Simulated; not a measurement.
# Bands of ThTeO along high-symmetry lines

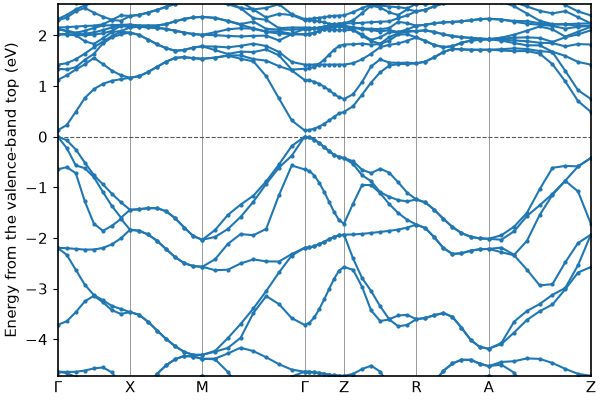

ThTeO, tetragonal, space group P4/nmm (No. 129), with a = 4.128 Å and c = 7.558 Å. The plot shows bands calculated with the PBEsol functional (a plane-wave cutoff of 420 eV and 10 × 10 × 6 k-points). Dots are the computed points. Zero is the top of the valence band.

Both band edges lie at Γ on this path. The smallest gap on the path, 0.12 eV, is a vertical one to within 0.01 eV. Spin–orbit coupling is left out; with Th and Te in the crystal it would split and shift some of these bands, gaps included.

| point | highest filled (eV) | lowest empty (eV) | difference (eV) |
| --- | --- | --- | --- |
| Γ | 0.00 | 0.12 | 0.12 |
| X | −1.45 | 1.16 | 2.61 |
| M | −2.03 | 1.54 | 3.57 |
| Z | −0.42 | 0.49 | 0.91 |
| R | −1.24 | 1.45 | 2.69 |
| A | −2.02 | 1.72 | 3.73 |

The run (SCF, dense-mesh levels and bands, from a saved state, PBEsol, ThTeO, 6 atoms, k-mesh 10×10×6, cutoff 420 eV, dense mesh 10×10×6) took 11 s on 4 threads of Arm Neoverse V2, shared host. The earlier runs whose files it reads are not counted.
